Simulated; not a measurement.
**SrLi2SnS4: what the settings do to the optical spectrum**

Aim: to see which settings the spectrum of SrLi2SnS4 depends on, and what each costs.

Main program and level: unnamed code; DFT, LDA, plane-wave PAW, default files, scalar-relativistic, independent-particle optical response without local fields.

**1. The structure**

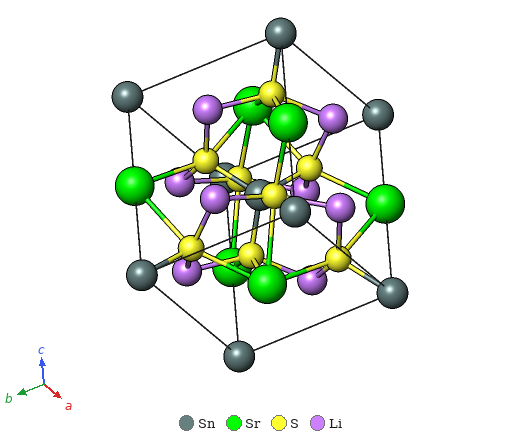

Start, viewed from a free direction; tin teal, strontium green, sulfur yellow, lithium purple. This picture shows the conventional cell, with its axes. Bonds to atoms that aren't drawn are left out. Some periodic images of atoms are drawn too.

Coordinates:

```cif
data_structure
_symmetry_space_group_name_H-M 'I-42m'
_symmetry_Int_Tables_number 121
_cell_length_a 6.6590
_cell_length_b 6.6590
_cell_length_c 7.9180
_cell_angle_alpha 90.000
_cell_angle_beta 90.000
_cell_angle_gamma 90.000
_cell_volume 351.10
loop_
_atom_site_label
_atom_site_type_symbol
_atom_site_symmetry_multiplicity
_atom_site_Wyckoff_symbol
_atom_site_fract_x
_atom_site_fract_y
_atom_site_fract_z
_atom_site_occupancy
Sn1 Sn 2 a 0.00000 0.00000 0.00000 1
Sr1 Sr 2 b 0.00000 0.00000 0.50000 1
S1 S 8 i 0.29340 0.70660 0.67134 1
Li1 Li 4 d 0.00000 0.50000 0.25000 1
```

**2. Spectrum**

The spectrum is a sum over vertical transitions between filled and empty bands at the fixed density, so many empty bands are needed.

File input.yaml:

```yaml
crystal:
  lattice:
    - [-3.3295, 3.3295, 3.959]
    - [3.3295, -3.3295, 3.959]
    - [3.3295, 3.3295, -3.959]
  atoms:
    - { symbol: Sn, position: [0.0, 0.0, 0.0] }
    - { symbol: Sr, position: [0.5, 0.5, 0.0] }
    - { symbol: S, position: [0.37794, 0.96474, 0.0] }
    - { symbol: S, position: [0.62206, 0.62206, 0.5868] }
    - { symbol: S, position: [0.96474, 0.37794, 0.0] }
    - { symbol: S, position: [0.03526, 0.03526, 0.4132] }
    - { symbol: Li, position: [0.75, 0.25, 0.5] }
    - { symbol: Li, position: [0.25, 0.75, 0.5] }
kpoints:
  mp_grid: { grid: [5, 5, 5] }
scf:
  occupations: { method: fixed }
hamiltonian:
  xc: lda
  pseudopotentials: { kind: paw }
output:
  optics:
    e_range: [0, 14]
    de: 0.05
    sigma: 0.1
    nscf_kmesh: { grid: [6, 6, 6] }
    bands: { spectra_wanted_up_to: 14 }
```

Command:

```bash
dft run input.yaml --threads 4 --pin off --max-ram 8192MiB --backend cpu --events-out ev --progress --plain --runs-dir out
```

Numbers of over 12 decimals in the logs are rounded to 6 here.

Log:

```text
[...]
Crystal: 8 atoms, lattice volume = 175.551 Å³
Basis set: ecut = 420 eV, 3445 PW (Γ)
Bands: 35, of which v1, the nominal top of the filled ones, is band 27 counted from 1 (26 counted from 0)
[...]
Space group: I-42m (ITA 121), of the structure as read, at distance tolerance 5.6e-5 Å
k-points: 18 of 125 (time reversal used)
[...]
preconditioner: auto → Resta (q_TF=auto, 2.242 Å⁻¹)  ε∞=3.5  [insulator: Δε(μ)=2.468 eV  Ē_g=11.018 eV  n_scr=26 (ndim 8)  ℏωp=17.3 eV  f_vac=0.016  ε∞_Penn≈3.5]
[...]
SCF 1 converged in 10 iterations: F = -13215.430570 eV  dr2 = 1.19e-12
[...]
SCF converged after 10 iterations
Free energy (F): -13215.430570 eV
[...]
Fermi energy:    4.767256 eV
[...]
(head of the table of spectra)
# eps_inf(xx yy zz) = 6.121636 6.121636 5.872177
# eps_inf_bands = all
# eps_inf_summed_bands(xx yy zz) = 6.079359 6.079359 5.827931
# eps_inf_completed(xx yy zz) = 6.121636 6.121636 5.872177
# k_sum = mesh_cells
# eps2_relative_error = 0.0004
# eps_inf_relative_error = 0.0037
# f_sum_n_eff(xx yy zz) = 37.445802 37.445802 37.180631 of n_electrons = 54.000000
# f_sum_n_eff_momentum_only(xx yy zz) = 42.500182 42.500182 42.296916
# n_bands = 78
# n_bands_set_by = photon_energy
# valid_up_to_ev = 19.849612
# evaluated_top_ev = 65.150000
# all_electron_strengths = true
# band_completion = completed
# lanczos_steps = 8
# wanted_up_to_ev = 14.000000
# change_inside_cells = 0.0001 (estimated)
```

The job ended after 2.3 min (4 threads of Intel Xeon at 2.50GHz (Skylake/Cascade Lake), shared host; peak memory 1.7 GiB; 7.9 min of CPU time).

This step gave:

- electronic dielectric constant ε∞, mean over x, y and z (by symmetry where fewer were run): 6.038
- absorption onset, first axis (α over 10⁴ cm⁻¹, or the direct gap if that lies higher): 2.843 eV
- main peak of Im epsilon, first axis: 5.332 eV
- photocurrent from vertical transitions in a film 500 nm thick on a perfect mirror (two passes), AM1.5G, no front reflection, all carriers collected: 3.063 mA/cm²
- least direct gap on the mesh: 2.455 eV
- bands summed: 78
- spectra valid up to: 19.85 eV
- program's estimate of the k-sum error in Im epsilon: 0.04 %
- electrons in the f-sum: 37.45

The Im ε has structure finer than the step of the table below, so its rows give means over 1 eV, whole bins alone (the curve runs from 0 to 14 eV). Peaks (eV: height): E ∥ x or y 3.4: 8.21, 5.3: 12.1; E ∥ z 3.3: 5.41, 5.3: 10.8, 6.2: 10.4.

Im ε against photon energy; means over each step:

```csv
photon energy (eV),E ∥ x or y,E ∥ z
2,4.6e-5,1.3e-5
3,2.81,2.03
4,4.38,3.33
5,8.90,8.70
6,8.67,9.54
7,6.44,7.47
8,4.25,3.77
9,3.25,2.77
10,2.91,2.37
11,2.38,2.21
12,1.22,1.40
13,0.744,0.816
```

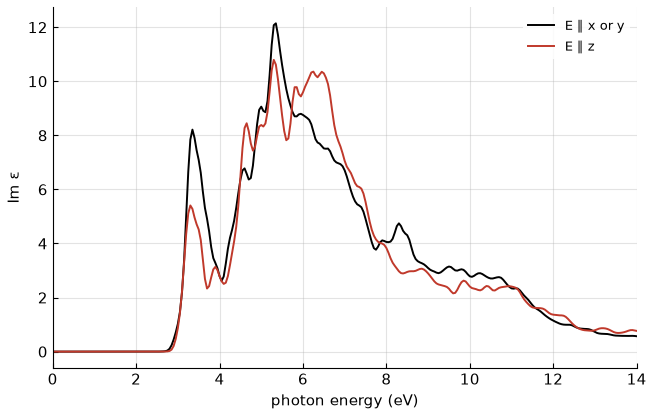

Im ε against photon energy.

**3. Scissors of 0.4 eV**

A scissors shift moves all empty bands up rigidly, as a cheap stand-in for the quasiparticle correction.

input.yaml: that of step 2 with these lines changed.

```diff
@@ -26,2 +26,3 @@
     sigma: 0.1
+    scissors: 0.4
     nscf_kmesh: { grid: [6, 6, 6] }
```

Log:

```text
[...]
Crystal: 8 atoms, lattice volume = 175.551 Å³
Basis set: ecut = 420 eV, 3445 PW (Γ)
Bands: 35, of which v1, the nominal top of the filled ones, is band 27 counted from 1 (26 counted from 0)
[...]
k-points: 18 of 125 (time reversal used)
[...]
SCF 1 converged in 10 iterations: F = -13215.430570 eV  dr2 = 1.19e-12
[...]
SCF converged after 10 iterations
Free energy (F): -13215.430570 eV
[...]
Fermi energy:    4.767256 eV
[...]
(head of the table of spectra)
# eps_inf(xx yy zz) = 5.779011 5.779011 5.556892
# eps_inf_bands = all
# eps_inf_summed_bands(xx yy zz) = 5.736385 5.736385 5.512274
# eps_inf_completed(xx yy zz) = 5.779011 5.779011 5.556892
# k_sum = mesh_cells
# eps2_relative_error = 0.0004
# eps_inf_relative_error = 0.0038
# f_sum_n_eff(xx yy zz) = 37.347798 37.347798 37.068799 of n_electrons = 54.000000
# f_sum_n_eff_momentum_only(xx yy zz) = 42.399069 42.399069 42.187369
# n_bands = 77
# n_bands_set_by = photon_energy
# valid_up_to_ev = 19.530137
# evaluated_top_ev = 64.950000
# all_electron_strengths = true
# band_completion = completed
# lanczos_steps = 8
# wanted_up_to_ev = 14.000000
# change_inside_cells = 0.0001 (estimated)
```

The job ended after 2.2 min (4 threads; peak memory 1.7 GiB; 7.7 min of CPU time).

This step gave:

| Quantity | Value |
| --- | --- |
| electronic dielectric constant ε∞, mean over x, y and z (by symmetry where fewer were run) | 5.705 |
| absorption onset, first axis (α over 10⁴ cm⁻¹, or the direct gap if that lies higher) | 3.233 eV |
| main peak of Im epsilon, first axis | 5.732 eV |
| photocurrent from vertical transitions in a film 500 nm thick on a perfect mirror (two passes), AM1.5G, no front reflection, all carriers collected | 1.076 mA/cm² |
| least direct gap on the mesh | 2.855 eV |
| bands summed | 77 |
| spectra valid up to | 19.53 eV |
| electrons in the f-sum | 37.35 |

The Im ε, E ∥ x or y has structure finer than the step of the table below, so its rows give means over 0.5 eV, whole bins alone (the curve runs from 0 to 14 eV). Peaks (eV: height): base run 3.35: 8.21, 5.35: 12.1; scissors of 0.4 eV 3.75: 8.21, 5.75: 12.1.

The runs together, line E ∥ x or y. The Im ε, E ∥ x or y by photon energy; means over each step:

```csv
photon energy (eV),base run,scissors of 0.4 eV
2.0,0,0
2.5,0.00525,0
3.0,1.79,0.0293
3.5,6.68,3.29
4.0,3.33,5.94
4.5,5.86,3.45
5.0,8.70,6.35
5.5,10.6,9.70
6.0,8.65,9.98
6.5,7.57,8.49
7.0,6.52,7.39
7.5,4.78,6.21
8.0,4.11,4.46
8.5,4.15,4.27
9.0,3.11,3.88
9.5,3.04,3.03
10.0,2.89,3.06
10.5,2.76,2.86
11.0,2.41,2.72
11.5,1.76,2.30
12.0,1.16,1.61
12.5,0.927,1.09
13.0,0.739,0.896
13.5,0.605,0.701
```

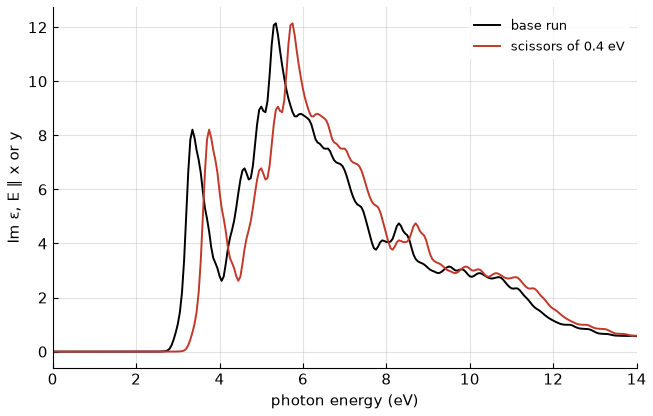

Im ε, E ∥ x or y, plotted against photon energy.

ε∞ goes from 6.04 to 5.70, the least direct gap goes from 2.46 to 2.86 eV, the onset goes from 2.84 to 3.23 eV and the main peak goes from 5.33 to 5.73 eV, at about the same cost.

**4. Scissors of 0.8 eV**

input.yaml: that of step 3 with these lines changed.

```diff
@@ -26,3 +26,3 @@
     sigma: 0.1
-    scissors: 0.4
+    scissors: 0.8
     nscf_kmesh: { grid: [6, 6, 6] }
```

Log:

```text
[...]
Crystal: 8 atoms, lattice volume = 175.551 Å³
Basis set: ecut = 420 eV, 3445 PW (Γ)
Bands: 35, of which v1, the nominal top of the filled ones, is band 27 counted from 1 (26 counted from 0)
[...]
k-points: 18 of 125 (time reversal used)
[...]
SCF 1 converged in 10 iterations: F = -13215.430570 eV  dr2 = 1.19e-12
[...]
SCF converged after 10 iterations
Free energy (F): -13215.430570 eV
[...]
Fermi energy:    4.767256 eV
[...]
(head of the table of spectra)
# eps_inf(xx yy zz) = 5.484154 5.484154 5.284053
# eps_inf_bands = all
# eps_inf_summed_bands(xx yy zz) = 5.441825 5.441825 5.239781
# eps_inf_completed(xx yy zz) = 5.484154 5.484154 5.284053
# k_sum = mesh_cells
# eps2_relative_error = 0.0004
# eps_inf_relative_error = 0.0038
# f_sum_n_eff(xx yy zz) = 37.347798 37.347798 37.068799 of n_electrons = 54.000000
# f_sum_n_eff_momentum_only(xx yy zz) = 42.399069 42.399069 42.187369
# n_bands = 77
# n_bands_set_by = photon_energy
# valid_up_to_ev = 19.930137
# evaluated_top_ev = 65.350000
# all_electron_strengths = true
# band_completion = completed
# lanczos_steps = 7
# wanted_up_to_ev = 14.000000
# change_inside_cells = 0.0001 (estimated)
```

The job ended after 2.1 min (4 threads; peak memory 1.7 GiB; 7.5 min of CPU time).

Read-outs, printed or worked out from the files:

```
electronic dielectric constant ε∞, mean over x, y and z (by symmetry where fewer were run)                                                          : 5.417
absorption onset, first axis (α over 10⁴ cm⁻¹, or the direct gap if that lies higher)                                                               : 3.624 eV
main peak of Im epsilon, first axis                                                                                                                 : 6.132 eV
photocurrent from vertical transitions in a film 500 nm thick on a perfect mirror (two passes), AM1.5G, no front reflection, all carriers collected : 0.3084 mA/cm²
least direct gap on the mesh                                                                                                                        : 3.255 eV
spectra valid up to                                                                                                                                 : 19.93 eV
```

The Im ε, E ∥ x or y has structure finer than the step of the table below, so its rows give means over 0.5 eV, whole bins alone (the curve runs from 0 to 14 eV). Peaks (eV: height): base run 3.35: 8.21, 5.35: 12.1; scissors of 0.8 eV 4.15: 8.21, 6.15: 12.1.

The runs together, line E ∥ x or y. Im ε, E ∥ x or y against photon energy; means over each step:

```csv
photon energy (eV),base run,scissors of 0.8 eV
2.0,0,0
2.5,0.00525,0
3.0,1.79,2.7e-5
3.5,6.68,0.121
4.0,3.33,4.77
4.5,5.86,5.02
5.0,8.70,3.86
5.5,10.6,6.95
6.0,8.65,10.4
6.5,7.57,9.39
7.0,6.52,8.27
7.5,4.78,7.24
8.0,4.11,5.89
8.5,4.15,4.22
9.0,3.11,4.35
9.5,3.04,3.62
10.0,2.89,3.00
10.5,2.76,3.04
11.0,2.41,2.83
11.5,1.76,2.66
12.0,1.16,2.19
12.5,0.927,1.48
13.0,0.739,1.04
13.5,0.605,0.858
```

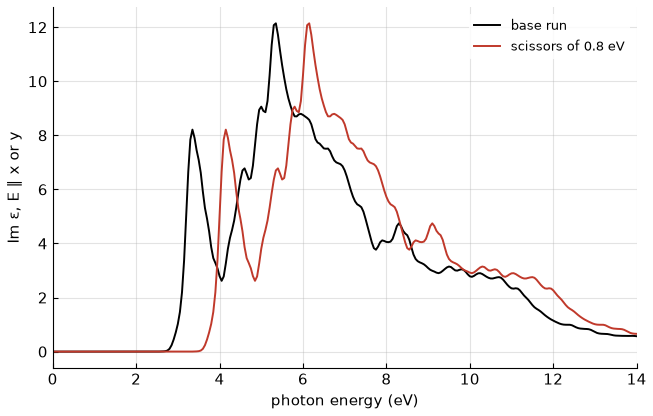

Im ε, E ∥ x or y against photon energy.

ε∞ goes from 6.04 to 5.42, the least direct gap goes from 2.46 to 3.26 eV, the onset goes from 2.84 to 3.62 eV and the main peak goes from 5.33 to 6.13 eV, at about the same cost.

**5. Scissors of 1.2 eV**

The gap is opened by hand; the transitions move up and the static response falls.

input.yaml: that of step 4 with these lines changed.

```diff
@@ -26,3 +26,3 @@
     sigma: 0.1
-    scissors: 0.8
+    scissors: 1.2
     nscf_kmesh: { grid: [6, 6, 6] }
```

Log:

```text
[...]
Crystal: 8 atoms, lattice volume = 175.551 Å³
Basis set: ecut = 420 eV, 3445 PW (Γ)
Bands: 35, of which v1, the nominal top of the filled ones, is band 27 counted from 1 (26 counted from 0)
[...]
k-points: 18 of 125 (time reversal used)
[...]
SCF 1 converged in 10 iterations: F = -13215.430570 eV  dr2 = 1.19e-12
[...]
SCF converged after 10 iterations
Free energy (F): -13215.430570 eV
[...]
Fermi energy:    4.767256 eV
[...]
(head of the table of spectra)
# eps_inf(xx yy zz) = 5.226918 5.226918 5.044999
# eps_inf_bands = all
# eps_inf_summed_bands(xx yy zz) = 5.181736 5.181736 4.997602
# eps_inf_completed(xx yy zz) = 5.226918 5.226918 5.044999
# k_sum = mesh_cells
# eps2_relative_error = 0.0005
# eps_inf_relative_error = 0.0038
# f_sum_n_eff(xx yy zz) = 36.899848 36.899848 36.629160 of n_electrons = 54.000000
# f_sum_n_eff_momentum_only(xx yy zz) = 41.964092 41.964092 41.725717
# n_bands = 73
# n_bands_set_by = photon_energy
# valid_up_to_ev = 19.550709
# evaluated_top_ev = 64.750000
# all_electron_strengths = true
# band_completion = completed
# lanczos_steps = 8
# wanted_up_to_ev = 14.000000
# change_inside_cells = 0.0001 (estimated)
```

Elapsed: 2.2 min, on 4 threads; peak memory 1.6 GiB; 7.7 min of CPU time.

This step gave:

```
electronic dielectric constant ε∞, mean over x, y and z (by symmetry where fewer were run) : 5.166
absorption onset, first axis (α over 10⁴ cm⁻¹, or the direct gap if that lies higher)      : 4.018 eV
main peak of Im epsilon, first axis                                                        : 6.532 eV
least direct gap on the mesh                                                               : 3.655 eV
bands summed                                                                               : 73
spectra valid up to                                                                        : 19.55 eV
program's estimate of the k-sum error in Im epsilon                                        : 0.05 %
electrons in the f-sum                                                                     : 36.90
```

The Im ε, E ∥ x or y has structure finer than the step of the table below, so its rows give means over 1 eV, whole bins alone (the curve runs from 0 to 14 eV). Peaks (eV: height): base run 3.4: 8.21, 5.3: 12.1; scissors of 1.2 eV 4.5: 8.21, 6.5: 12.1.

The runs together, line E ∥ x or y. The Im ε, E ∥ x or y by photon energy; means over each step:

```csv
photon energy (eV),base run,scissors of 1.2 eV
2,4.6e-5,0
3,2.81,0
4,4.38,1.26
5,8.90,4.86
6,8.67,7.65
7,6.44,9.45
8,4.25,6.92
9,3.25,4.40
10,2.91,3.54
11,2.38,2.97
12,1.22,2.55
13,0.744,1.40
```

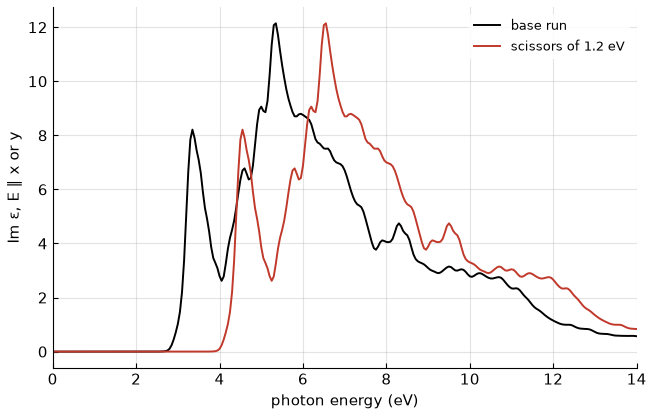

Im ε, E ∥ x or y against photon energy.

ε∞ goes from 6.04 to 5.17, the least direct gap goes from 2.46 to 3.66 eV, the onset goes from 2.84 to 4.02 eV and the main peak goes from 5.33 to 6.53 eV, at about the same cost.

**6. Scissors of 1.6 eV**

input.yaml: that of step 5 with these lines changed.

```diff
@@ -26,3 +26,3 @@
     sigma: 0.1
-    scissors: 1.2
+    scissors: 1.6
     nscf_kmesh: { grid: [6, 6, 6] }
```

Log:

```text
[...]
Crystal: 8 atoms, lattice volume = 175.551 Å³
Basis set: ecut = 420 eV, 3445 PW (Γ)
Bands: 35, of which v1, the nominal top of the filled ones, is band 27 counted from 1 (26 counted from 0)
[...]
k-points: 18 of 125 (time reversal used)
[...]
SCF 1 converged in 10 iterations: F = -13215.430570 eV  dr2 = 1.19e-12
[...]
SCF converged after 10 iterations
Free energy (F): -13215.430570 eV
[...]
Fermi energy:    4.767256 eV
[...]
(head of the table of spectra)
# eps_inf(xx yy zz) = 5.000328 5.000328 4.833530
# eps_inf_bands = all
# eps_inf_summed_bands(xx yy zz) = 4.955467 4.955467 4.786506
# eps_inf_completed(xx yy zz) = 5.000328 5.000328 4.833530
# k_sum = mesh_cells
# eps2_relative_error = 0.0005
# eps_inf_relative_error = 0.0039
# f_sum_n_eff(xx yy zz) = 36.899848 36.899848 36.629160 of n_electrons = 54.000000
# f_sum_n_eff_momentum_only(xx yy zz) = 41.964092 41.964092 41.725717
# n_bands = 73
# n_bands_set_by = photon_energy
# valid_up_to_ev = 19.950709
# evaluated_top_ev = 65.150000
# all_electron_strengths = true
# band_completion = completed
# lanczos_steps = 7
# wanted_up_to_ev = 14.000000
# change_inside_cells = 0.0001 (estimated)
```

The job ended after 2.2 min (4 threads; peak memory 1.7 GiB).

Numbers from this step:

- electronic dielectric constant ε∞, mean over x, y and z (by symmetry where fewer were run): 4.945
- absorption onset, first axis (α over 10⁴ cm⁻¹, or the direct gap if that lies higher): 4.413 eV
- main peak of Im epsilon, first axis: 6.932 eV
- least direct gap on the mesh: 4.055 eV
- spectra valid up to: 19.95 eV

The Im ε, E ∥ x or y has structure finer than the step of the table below, so its rows give means over 1 eV, whole bins alone (the curve runs from 0 to 14 eV). Peaks (eV: height): base run 3.4: 8.21, 5.3: 12.1; scissors of 1.6 eV 5.0: 8.21, 7.0: 12.1.

The runs together, line E ∥ x or y. Table of Im ε, E ∥ x or y by photon energy; means over each step:

```csv
photon energy (eV),base run,scissors of 1.6 eV
2,4.6e-5,0
3,2.81,0
4,4.38,0.0318
5,8.90,4.76
6,8.67,5.13
7,6.44,9.87
8,4.25,7.85
9,3.25,5.19
10,2.91,4.03
11,2.38,3.03
12,1.22,2.77
13,0.744,1.89
```

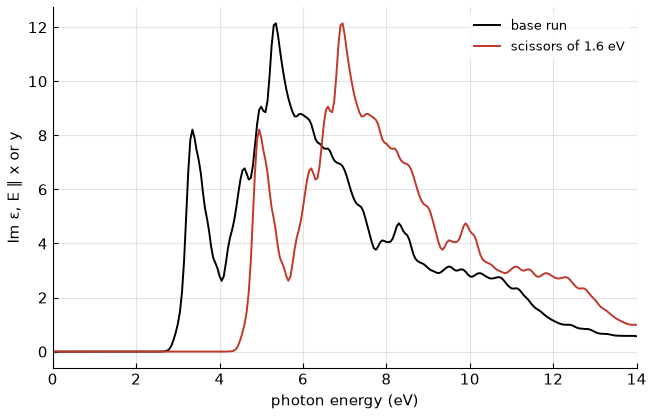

Im ε, E ∥ x or y against photon energy.

ε∞ goes from 6.04 to 4.94, the least direct gap goes from 2.46 to 4.06 eV, the onset goes from 2.84 to 4.41 eV and the main peak goes from 5.33 to 6.93 eV, at about the same cost.

[end of part 1 of 2]

[Logs are printed without paths, hosts, clocks, repeated set-up lines and the standing remarks that a program may print on its own settings, such as how far it seeks lower states.]

[Hosts, paths, dates, database ids (printed as entryN), source tags and the programs' standing remarks are cut or masked in the printed files.]
